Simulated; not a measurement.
# Molecular dynamics of C$_{3}$H$_{7}$N

System: C$_{3}$H$_{7}$N, SMILES C1CNC1.
Method: RKS revPBE/def2-SVP.

The geometry comes from this level: PBE0-D4/def2-TZVP. Figures and captions count atoms from 1; the log counts them from 0 in places.

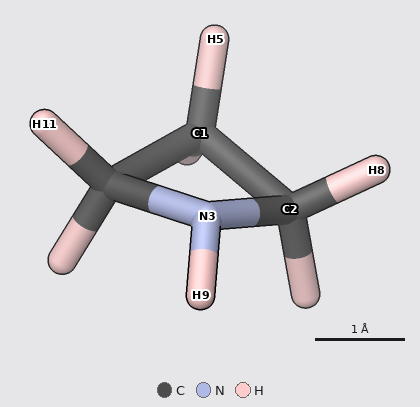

Fig. 1: The input geometry (stick view, seen at a tilt; atoms are numbered from 1 in the order of the input). Bond lengths as drawn: C–C 1.54 Å, C–H 1.09 to 1.10 Å, C–N 1.47 Å and H–N 1.01 Å.

### The input
```yaml
crystal:
  periodic: [false, false, false]
  atoms:
    - {symbol: C, position_ang: [-0.691019, 0.464456, -0.499612]}
    - {symbol: C, position_ang: [-0.588682, -0.335994, 0.807952]}
    - {symbol: N, position_ang: [0.659008, -0.930963, 0.303113]}
    - {symbol: C, position_ang: [0.809266, 0.173058, -0.658208]}
    - {symbol: H, position_ang: [-1.290967, -0.050079, -1.250297]}
    - {symbol: H, position_ang: [-1.001516, 1.506057, -0.434019]}
    - {symbol: H, position_ang: [-0.451455, 0.323060, 1.676329]}
    - {symbol: H, position_ang: [-1.381415, -1.054202, 1.033165]}
    - {symbol: H, position_ang: [1.405162, -1.034458, 0.978620]}
    - {symbol: H, position_ang: [1.424447, 1.006155, -0.291105]}
    - {symbol: H, position_ang: [1.172570, -0.124189, -1.645439]}
basis:
  gaussian: {orbitals: def2-SVP}
hamiltonian: {xc: {name: revPBE}}
md: {timestep: 1 fs, n_steps: 20, ensemble: nve, temperature: 500, initial_velocities: maxwell_boltzmann, seed: 447}
```

Command:
```bash
dft run in.yaml --threads 2 --pin off --events-out ev --progress --plain --max-ram 4352MiB
```

### Log
```
Functional definition: revPBE
  name "revPBE"
  cite "Zhang & Yang, Phys. Rev. Lett. 80, 890 (1998) doi:10.1103/PhysRevLett.80.890"
  cite "Perdew, Burke & Ernzerhof, Phys. Rev. Lett. 77, 3865 (1996) doi:10.1103/PhysRevLett.77.3865"
  parameter kappa = 1.245
  parameter beta = 0.06672455060314922
  exchange = pbe_x(kappa = kappa, mu = beta*pi^2/3)
  correlation = pbe_c(beta = beta)
1052 factors; their error is unknown
mean field evaluation 1: about -4700.3146 eV, gradient 5.9e1 eV
mean field evaluation 2: about -4684.7771 eV, gradient 1.0e2 eV
mean field evaluation 4: about -4709.1771 eV, gradient 6.0e0 eV
mean field evaluation 8: about -4709.2447 eV, gradient 1.0e-1 eV
mean field evaluation 16: about -4709.1763 eV, gradient 1.5e-4 eV
mean field -4709.17625023 eV, -173.0590352018 hartree, gradient 2.7e-5 eV, S^2 0.000000; 0 other end points of the search recorded, 0 dependent functions left out
the calculation of the forces begins
reference -4709.17628694 eV, -173.0590365508 hartree; 16, 16 occupied and 75, 75 virtual orbitals, 1052 factors
md step     0: t =     0.00 fs  T =   500.0 K  F+E_penalty+E_count = -4709.17625023 eV  E_kin = 0.581670 eV  conserved = -4708.59458024 eV  (29 SCF iters)
these checks for a lower state are left out or cut short: starts, cluster_reference, orbital_swaps, neighbouring_geometries, increment
1052 factors; their error is unknown
mean field -4709.04853590 eV, -173.0543417867 hartree, gradient 9.9e-6 eV, S^2 0.000000; 0 other end points of the search recorded, 0 dependent functions left out
[... from here on the field's lines of each further geometry are left out, up to the last ...]
md step     1: t =     1.00 fs  T =   397.2 K  F+E_penalty+E_count = -4709.04853590 eV  E_kin = 0.462119 eV  conserved = -4708.58641689 eV  (30 SCF iters)
md step     2: t =     2.00 fs  T =   300.7 K  F+E_penalty+E_count = -4708.92867180 eV  E_kin = 0.349781 eV  conserved = -4708.57889030 eV  (30 SCF iters)
md step     3: t =     3.00 fs  T =   287.9 K  F+E_penalty+E_count = -4708.92031480 eV  E_kin = 0.334872 eV  conserved = -4708.58544270 eV  (30 SCF iters)
md step     4: t =     4.00 fs  T =   295.2 K  F+E_penalty+E_count = -4708.93613574 eV  E_kin = 0.343441 eV  conserved = -4708.59269517 eV  (30 SCF iters)
md step     5: t =     5.00 fs  T =   238.4 K  F+E_penalty+E_count = -4708.86694739 eV  E_kin = 0.277364 eV  conserved = -4708.58958387 eV  (30 SCF iters)
md step     6: t =     6.00 fs  T =   138.9 K  F+E_penalty+E_count = -4708.74447870 eV  E_kin = 0.161538 eV  conserved = -4708.58294041 eV  (30 SCF iters)
md step     7: t =     7.00 fs  T =    72.4 K  F+E_penalty+E_count = -4708.66339164 eV  E_kin = 0.084168 eV  conserved = -4708.57922356 eV  (30 SCF iters)
md step     8: t =     8.00 fs  T =    87.3 K  F+E_penalty+E_count = -4708.68132187 eV  E_kin = 0.101512 eV  conserved = -4708.57980987 eV  (30 SCF iters)
md step     9: t =     9.00 fs  T =   176.7 K  F+E_penalty+E_count = -4708.78964585 eV  E_kin = 0.205619 eV  conserved = -4708.58402643 eV  (30 SCF iters)
md step    10: t =    10.00 fs  T =   286.9 K  F+E_penalty+E_count = -4708.92335901 eV  E_kin = 0.333750 eV  conserved = -4708.58960863 eV  (30 SCF iters)
md step    11: t =    11.00 fs  T =   350.4 K  F+E_penalty+E_count = -4708.99994082 eV  E_kin = 0.407619 eV  conserved = -4708.59232201 eV  (30 SCF iters)
md step    12: t =    12.00 fs  T =   340.5 K  F+E_penalty+E_count = -4708.98503024 eV  E_kin = 0.396077 eV  conserved = -4708.58895374 eV  (30 SCF iters)
md step    13: t =    13.00 fs  T =   304.6 K  F+E_penalty+E_count = -4708.93662181 eV  E_kin = 0.354334 eV  conserved = -4708.58228803 eV  (30 SCF iters)
md step    14: t =    14.00 fs  T =   317.6 K  F+E_penalty+E_count = -4708.95227626 eV  E_kin = 0.369470 eV  conserved = -4708.58280611 eV  (30 SCF iters)
md step    15: t =    15.00 fs  T =   371.1 K  F+E_penalty+E_count = -4709.02265967 eV  E_kin = 0.431730 eV  conserved = -4708.59092954 eV  (30 SCF iters)
md step    16: t =    16.00 fs  T =   378.8 K  F+E_penalty+E_count = -4709.03336750 eV  E_kin = 0.440624 eV  conserved = -4708.59274334 eV  (30 SCF iters)
md step    17: t =    17.00 fs  T =   311.1 K  F+E_penalty+E_count = -4708.94898476 eV  E_kin = 0.361868 eV  conserved = -4708.58711697 eV  (30 SCF iters)
md step    18: t =    18.00 fs  T =   225.8 K  F+E_penalty+E_count = -4708.84440417 eV  E_kin = 0.262674 eV  conserved = -4708.58173007 eV  (30 SCF iters)
md step    19: t =    19.00 fs  T =   187.6 K  F+E_penalty+E_count = -4708.79905025 eV  E_kin = 0.218202 eV  conserved = -4708.58084855 eV  (48 SCF iters)
the calculation of the forces begins
reference -4708.82726453 eV, -173.0462102137 hartree; 16, 16 occupied and 75, 75 virtual orbitals, 1052 factors
1052 factors; their error is unknown
mean field evaluation 192: about -4708.8272 eV, gradient 1.2e-5 eV
mean field -4708.82722654 eV, -173.0462088178 hartree, gradient 1.2e-5 eV, S^2 0.000000; 1 other end points of the search recorded, 0 dependent functions left out
the calculation of the forces begins
reference -4708.82726453 eV, -173.0462102137 hartree; 16, 16 occupied and 75, 75 virtual orbitals, 1052 factors
md step    20: t =    20.00 fs  T =   209.1 K  F+E_penalty+E_count = -4708.82722654 eV  E_kin = 0.243219 eV  conserved = -4708.58400726 eV  (48 SCF iters)
```

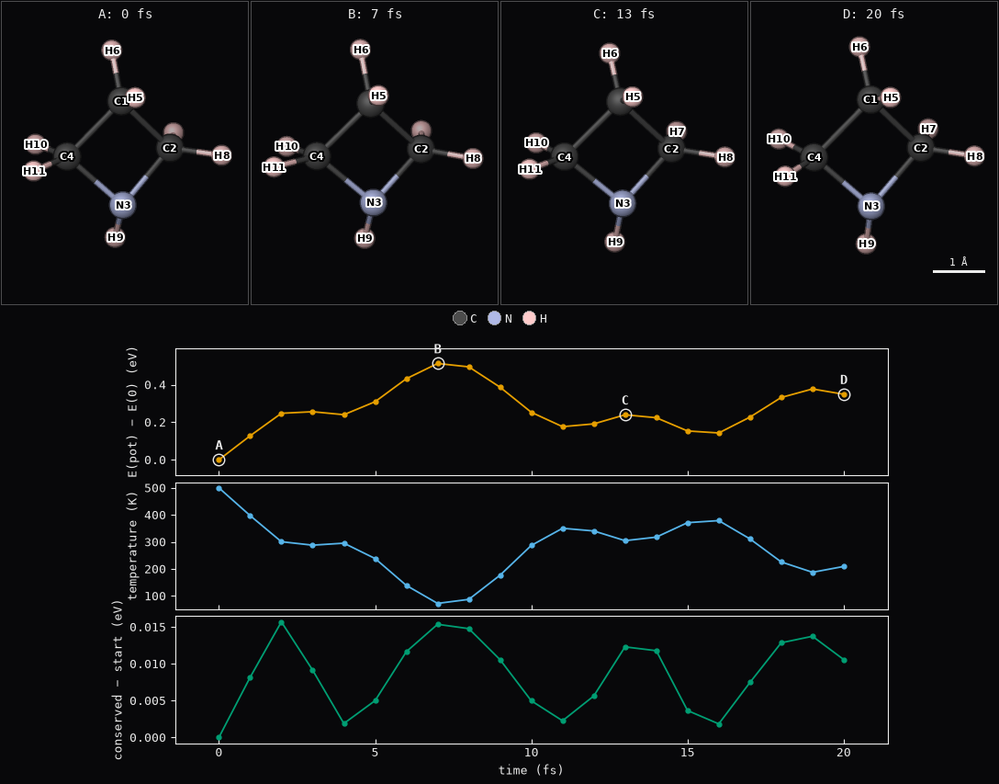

Fig. 2: Frames of the molecular dynamics (ball-and-stick, seen at a tilt) above the curves, on which the letters mark them. The trajectory kept here has 21 frames over 20 fs. The temperature starts at 500 K, ranges from 72 to 500 K and averages 298 K over the second half. The potential energy ends 0.349 eV above its first value. The conserved quantity stays within 0.016 eV. After an unweighted best fit of the last frame on the first, the root-mean-square displacement is 0.10 Å, and H10 has moved furthest (0.17 Å).

```
Total energy: -4708.82726453 eV, -173.0462102137 hartree
Atom 0 at    -0.722444     0.476515    -0.521288 Å, force     0.553716     0.039768     0.859849 eV/Å
Atom 1 at    -0.614051    -0.342363     0.829303 Å, force     1.150402     1.306382     1.269378 eV/Å
Atom 2 at     0.677318    -0.945517     0.288465 Å, force    -1.407606     1.073846     0.543373 eV/Å
Atom 3 at     0.859665     0.191346    -0.652260 Å, force    -1.290391    -0.563956    -0.843327 eV/Å
Atom 4 at    -1.392894    -0.106341    -1.199046 Å, force     0.451784     0.423340    -0.240786 eV/Å
Atom 5 at    -1.017098     1.575129    -0.454279 Å, force     0.085336    -1.002135    -0.072146 eV/Å
Atom 6 at    -0.534427     0.387840     1.806810 Å, force     0.198089    -1.197314    -1.789982 eV/Å
Atom 7 at    -1.404555    -1.064541     1.129179 Å, force    -0.011010    -0.142513    -0.358981 eV/Å
Atom 8 at     1.421261    -1.188808     0.941039 Å, force     0.290186     0.119045     0.352313 eV/Å
Atom 9 at     1.447341     1.133115    -0.379281 Å, force    -0.168180    -0.846025     0.064844 eV/Å
Atom 10 at     1.178963    -0.247529    -1.640618 Å, force     0.147674     0.789563     0.215466 eV/Å
Dipole moment:     0.048403     0.126938     0.098727 e Å
```

### Trajectory as extended XYZ (Å, eV, eV/Å), 9 of the 21 frames kept, from step=0 to step=20
```
11
Properties=species:S:1:pos:R:3:forces:R:3 step=0 time_fs=0.0 energy=-4709.17625 temperature=500.0
C    -0.6910    0.4645   -0.4996    0.0232   0.0360   0.0347
C    -0.5887   -0.3360    0.8080    0.1453  -0.0947  -0.1068
N     0.6590   -0.9310    0.3031   -0.1836  -0.3910  -0.3108
C     0.8093    0.1731   -0.6582   -0.0543  -0.1674   0.1026
H    -1.2910   -0.0501   -1.2503   -0.3460  -0.2525  -0.4176
H    -1.0015    1.5061   -0.4340   -0.1975   0.5963   0.0187
H    -0.4515    0.3231    1.6763   -0.0085   0.3793   0.5285
H    -1.3814   -1.0542    1.0332   -0.5084  -0.3974   0.1821
H     1.4052   -1.0345    0.9786    0.5101  -0.1043   0.4502
H     1.4244    1.0062   -0.2911    0.3719   0.5178   0.1295
H     1.1726   -0.1242   -1.6454    0.2478  -0.1220  -0.6110
11
Properties=species:S:1:pos:R:3:forces:R:3 step=2 time_fs=2.0 energy=-4708.92867 temperature=300.7
C    -0.6774    0.4548   -0.4978   -0.1761  -0.4981  -0.0732
C    -0.5849   -0.3380    0.8232   -0.7184  -1.6877  -2.4785
N     0.6434   -0.9159    0.3061    1.0965  -1.2066  -0.2184
C     0.7999    0.1690   -0.6709    0.5146   0.1686   0.9527
H    -1.2561   -0.0091   -1.2877   -0.6007  -0.5885  -0.3917
H    -0.9829    1.4662   -0.4341   -0.4726   1.7948   0.1411
H    -0.4334    0.3006    1.6226    0.1476   1.8612   2.5750
H    -1.3742   -1.0857    1.0163   -0.3033  -0.0162   0.3059
H     1.4122   -1.0440    0.9769   -0.0060  -0.0213  -0.0394
H     1.4276    0.9749   -0.2685    0.3231   0.7429   0.1417
H     1.2055   -0.0523   -1.6516    0.1954  -0.5491  -0.9152
11
Properties=species:S:1:pos:R:3:forces:R:3 step=5 time_fs=5.0 energy=-4708.86695 temperature=238.4
C    -0.6598    0.4391   -0.4964   -2.2598   1.6312  -1.0322
C    -0.5837   -0.3491    0.8339   -0.8521   0.2791  -0.1345
N     0.6265   -0.9001    0.3095    2.2917  -1.9216  -0.2679
C     0.7906    0.1646   -0.6848    2.5005   0.8873   0.6356
H    -1.2411    0.0147   -1.3602   -0.1048  -0.2225   0.7407
H    -0.9818    1.5115   -0.4257    0.1460  -0.2971  -0.0116
H    -0.4038    0.3729    1.6931   -0.5589  -0.4491  -0.1569
H    -1.3801   -1.1278    1.0138    0.1639   0.6027   0.3937
H     1.4171   -1.0595    0.9673   -0.4018  -0.0051  -0.3686
H     1.4483    0.9741   -0.2295   -0.3574   0.0852  -0.3544
H     1.2610    0.0169   -1.7101   -0.5673  -0.5901   0.5560
11
Properties=species:S:1:pos:R:3:forces:R:3 step=8 time_fs=8.0 energy=-4708.68132 temperature=87.3
C    -0.6573    0.4342   -0.5017   -2.4970   2.3825  -0.8534
C    -0.5884   -0.3591    0.8419   -0.2668   1.7098   0.6379
N     0.6228   -0.8957    0.3108    1.4423  -1.6388  -1.0451
C     0.7980    0.1661   -0.6936    2.3040   0.9512   0.8881
H    -1.2388    0.0168   -1.3764   -0.0623  -0.1358   0.8931
H    -0.9725    1.5433   -0.4178    0.3062  -1.1842  -0.1287
H    -0.4162    0.4221    1.7679   -0.6500  -1.4846  -1.4989
H    -1.3765   -1.1240    1.0442   -0.0185   0.3496   0.3429
H     1.3975   -1.0773    0.9345    0.4967  -0.2375   0.4140
H     1.4430    0.9845   -0.2183   -0.3985  -0.0836  -0.4923
H     1.2729    0.0348   -1.7303   -0.6563  -0.6285   0.8423
11
Properties=species:S:1:pos:R:3:forces:R:3 step=10 time_fs=10.0 energy=-4708.92336 temperature=286.9
C    -0.6656    0.4401   -0.5088   -1.2160   1.2852   0.0312
C    -0.5928   -0.3595    0.8495    0.1005   1.6818  -0.1049
N     0.6257   -0.8986    0.3084    1.1457  -1.3572  -0.9525
C     0.8123    0.1710   -0.6960    0.6890   0.4801   1.5700
H    -1.2404    0.0113   -1.3450   -0.4323  -0.3769   0.1914
H    -0.9524    1.5127   -0.4180   -0.0636  -0.1265  -0.0712
H    -0.4554    0.3887    1.7524   -0.3104  -0.9380  -1.0231
H    -1.3736   -1.1030    1.0811   -0.2890  -0.0820   0.1734
H     1.4011   -1.0987    0.9264    0.4842  -0.1928   0.4491
H     1.4206    0.9883   -0.2337    0.0526   0.3077  -0.2294
H     1.2498    0.0170   -1.7049   -0.1607  -0.6814  -0.0340
11
Properties=species:S:1:pos:R:3:forces:R:3 step=12 time_fs=12.0 energy=-4708.98503 temperature=340.5
C    -0.6778    0.4500   -0.5158    0.1888  -0.5609   0.7480
C    -0.5971   -0.3548    0.8566   -0.0066   0.1927  -1.9419
N     0.6320   -0.9052    0.3036    1.3652  -1.1149  -0.1817
C     0.8288    0.1773   -0.6935   -0.9592  -0.1223   1.9581
H    -1.2582   -0.0084   -1.3061   -0.6497  -0.5064  -0.3925
H    -0.9351    1.4790   -0.4208   -0.5590   1.4992   0.0441
H    -0.5058    0.3223    1.7012    0.2713   0.7638   0.8100
H    -1.3809   -1.0844    1.1242   -0.2626  -0.2791  -0.1658
H     1.4213   -1.1269    0.9339   -0.2210   0.0820  -0.0758
H     1.4002    1.0040   -0.2577    0.5147   0.6894   0.0429
H     1.2206   -0.0268   -1.6809    0.3181  -0.6437  -0.8454
11
Properties=species:S:1:pos:R:3:forces:R:3 step=15 time_fs=15.0 energy=-4709.02266 temperature=371.1
C    -0.6950    0.4615   -0.5220    0.1404  -0.4797   0.6978
C    -0.6038   -0.3483    0.8543   -0.1386  -0.8999  -2.2326
N     0.6480   -0.9204    0.2960    0.6439  -0.2531   0.5016
C     0.8477    0.1858   -0.6791   -1.3002  -0.5542   0.4384
H    -1.3243   -0.0675   -1.2706    0.1068   0.2191   0.0523
H    -0.9476    1.5256   -0.4232   -0.3625   0.2407  -0.1281
H    -0.5577    0.2932    1.7005    0.6666   1.4374   1.4344
H    -1.4059   -1.0742    1.1722    0.2248  -0.0602  -0.6797
H     1.4331   -1.1616    0.9377   -0.4221   0.2338  -0.2273
H     1.4047    1.0709   -0.2928    0.3068  -0.0386  -0.1422
H     1.1970   -0.1321   -1.6938    0.1342   0.1547   0.2853
11
Properties=species:S:1:pos:R:3:forces:R:3 step=18 time_fs=18.0 energy=-4708.84440 temperature=225.8
C    -0.7113    0.4697   -0.5231   -0.1211   0.4283   0.6281
C    -0.6110   -0.3465    0.8380    0.5258   0.9317   0.9163
N     0.6674   -0.9370    0.2909   -1.1380   0.8770   0.2167
C     0.8575    0.1905   -0.6612   -1.0262  -0.5765  -0.8824
H    -1.3832   -0.1098   -1.2335    0.6842   0.7227   0.2230
H    -0.9904    1.5931   -0.4358    0.0921  -1.5195  -0.2209
H    -0.5563    0.3666    1.7970    0.4039  -0.8413  -1.4775
H    -1.4142   -1.0698    1.1653    0.3284   0.0652  -0.6533
H     1.4170   -1.1792    0.9288    0.4545   0.0029   0.4963
H     1.4340    1.1333   -0.3389   -0.1919  -0.9912  -0.2107
H     1.1860   -0.2246   -1.6873   -0.0116   0.9006   0.9646
11
Properties=species:S:1:pos:R:3:forces:R:3 step=20 time_fs=20.0 energy=-4708.82723 temperature=209.1
C    -0.7224    0.4765   -0.5213    0.5537   0.0398   0.8598
C    -0.6141   -0.3424    0.8293    1.1504   1.3064   1.2694
N     0.6773   -0.9455    0.2885   -1.4076   1.0738   0.5434
C     0.8597    0.1913   -0.6523   -1.2904  -0.5640  -0.8433
H    -1.3929   -0.1063   -1.1990    0.4518   0.4233  -0.2408
H    -1.0171    1.5751   -0.4543    0.0853  -1.0021  -0.0721
H    -0.5344    0.3878    1.8068    0.1981  -1.1973  -1.7900
H    -1.4046   -1.0645    1.1292   -0.0110  -0.1425  -0.3590
H     1.4213   -1.1888    0.9410    0.2902   0.1190   0.3523
H     1.4473    1.1331   -0.3793   -0.1682  -0.8460   0.0648
H     1.1790   -0.2475   -1.6406    0.1477   0.7896   0.2155
```

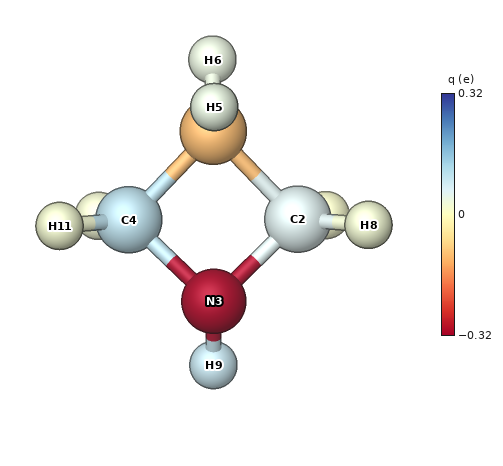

Fig. 3: Mulliken charges, as the colour of each atom (ball-and-stick view, seen at a tilt; atoms are numbered from 1 in the order of the input). By element: C −0.11 to +0.11, N −0.31 and H +0.01 to +0.10 e.

### Results in brief

| quantity | value |
| --- | --- |
| outcome | finished |
| mean temperature over the second half | 298 K |
| trajectory | 20 steps, 20 fs |
| ensemble | nve |
| temperature in the input | 500 K |
| time step | 1 fs |
| potential energy (last step) | −4708.8273 eV |
| SCF solution under orbital rotations (last step) | stable |
| largest force (length of the vector) (last step) | 2.163 eV/Å |
| dipole moment (last step) | 0.81 D |
| hardware | 2 threads of Arm Neoverse V1, 23 GiB of memory available, shared host |
| wall time | 33 s (CPU time 63 s) |
| peak memory | 0.43 GiB |

So short a trajectory is not equilibrated.
